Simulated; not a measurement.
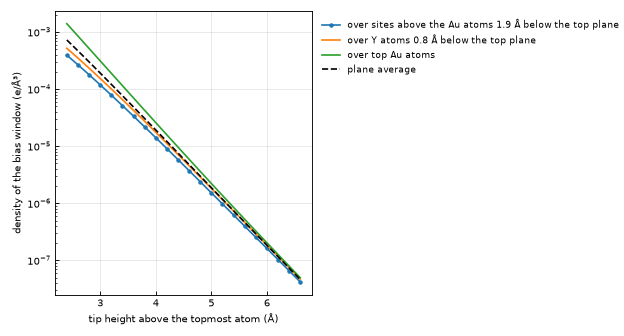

Approach curves over YAu2(101) (I4/mmm bulk, the cell from a database of computed structures, not from a measurement, 12 atomic planes (those closer than 0.6 Å count as one), 12 Å, Au-terminated) at a sample bias of +0.50 V.

The STM signal is simulated in the Tersoff–Hamann approximation. Bias windows are sharp sums over the levels of the k mesh.

Level of theory: DFT LDA, scalar-relativistic, plane waves, PAW. Cutoff 420 eV, 17 × 12 k-points, Gaussian smearing 0.1 eV, dipole correction. The slab is a cut without reconstruction beyond its cell, at the source's lattice constants, with its lower half held fixed and the rest relaxed. No spin polarisation. Spin–orbit coupling is left out; with Au it can shift levels and gaps. The run warns that the functional's potential is rough in the thin density of the vacuum, where the tip is; weak contrasts and barriers may feel it.

The calculation's input:

```yaml
crystal:
  lattice:
    - [3.72281635, 0.0, 0.0]
    - [-1.86140817, 4.88422571, 0.0]
    - [0.0, 0.0, 29.6306170884]
  atoms:
    - { symbol: Au, position: [0.4314604144, 0.86292083, 0.2868654397] }
    - { symbol: "Y", position: [0.1452418548, 0.29048371, 0.3257616265] }
    - { symbol: Au, position: [0.8590232944, 0.7180465898, 0.3646578236] }
    - { symbol: Au, position: [0.5767022648, 0.1534045298, 0.4030243485] }
    - { symbol: "Y", position: [0.2904837046, 0.58096741, 0.4419205456] }
    - { symbol: Au, position: [0.004265145, 0.00853029, 0.4808167324] }
    - { symbol: Au, position: [0.7174555108, 0.434175028, 0.5162740111] }
    - { symbol: "Y", position: [0.4299002355, 0.8603506399, 0.5531571386] }
    - { symbol: Au, position: [0.1432833471, 0.286629226, 0.5894708331] }
    - { symbol: Au, position: [0.8644674019, 0.728251898, 0.6275246436] }
    - { symbol: "Y", position: [0.5768647494, 0.1536214644, 0.6645982506] }
    - { symbol: Au, position: [0.2805086512, 0.5605751067, 0.6931802039] }
basis:
  ecutwfc: 420.0
  fft_grid_basis: typed
kpoints:
  mp_grid: { grid: [17, 12, 1] }
hamiltonian:
  xc: lda
scf:
  occupations: { method: gaussian, width: 0.1 }
output:
  forces: true
  eigenvalues: true
  band_densities:
    - { e_range: [-2.0, -1.0] }
    - { e_range: [-1.0, -0.5] }
    - { e_range: [-0.5, -0.25] }
    - { e_range: [-0.25, 0.0] }
    - { e_range: [0.0, 0.25] }
    - { e_range: [0.25, 0.5] }
    - { e_range: [0.5, 1.0] }
    - { e_range: [1.0, 1.5] }
  band_residual_tolerance: 1.0e-05
  write_potential: true
  elf: true
  write_density: true
  volumetric_format: npy
efield:
  axis: 3
  dipole_correction: true
  ramp_width: 0.04
checkpoint:
  read: start.run
  write: ck
  compress: false
  write_wavefunctions: false
  write_every: 100000
```

Launched as:

```sh
dft run input.yaml --threads 2 --pin off --max-ram 4423MiB --backend cpu --events-out ev --progress --plain --runs-dir out
```

Run time of this step alone (it restarts from the relaxed density): 14 min on 2 threads of Intel(R) Xeon(R) Processor @ 2.50GHz (Skylake/Cascade Lake) (shared host), peak memory 3.8 GiB.

Estimate the decay constant and the apparent barrier, and compare with the vacuum level, which the run puts 4.73 eV above zero bias.

Near 4 Å the plane average falls as exp(−2.32 z/Å), a factor of 10 per ångström, which gives an apparent barrier of 5.1 eV (0.952 eV Å² times the slope squared). The upper edge of the window lies 4.23 eV under the vacuum level. The apparent barrier is above 4.23 eV. At 4 Å the 0.25 eV of states nearest the upper edge carry 59 % of the density. The value exceeds even the 4.73 eV between the vacuum level and the deepest states of the window, so their depth alone doesn't explain it. States away from the zone centre decay faster, since their momentum along the surface adds to the barrier, and that may account for the rest.
